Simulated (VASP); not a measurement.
# Atomic motion in the optical modes of EuCd₂P₂

EuCd₂P₂ (space group P3̄m1, No. 164). The arrows show how the atoms move in one of the vibrations at the zone centre; half a period later all arrows turn round. Modes computed with PBE in VASP (9 × 9 × 6 k-points), at the computed lattice constants.

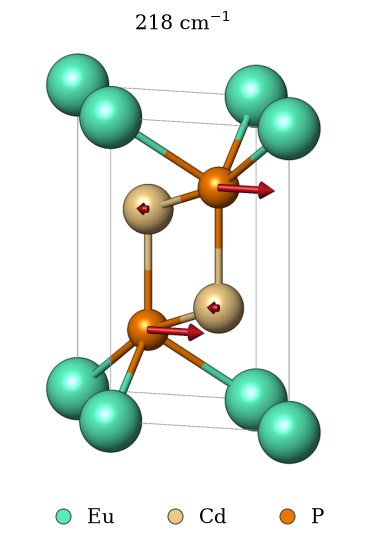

The mode at 218 cm⁻¹ is twofold, so the motion can also point elsewhere; in it P has 84 % of the kinetic energy.

The run is spin-polarised.

The run (VASP, finite displacements, PBE, spin-polarised, EuCd2P2, 5 atoms, k-mesh 9×9×6, cutoff 450 eV) took 16 min on 8 MPI ranks of Intel Xeon 6975P-C (Granite Rapids), shared host.
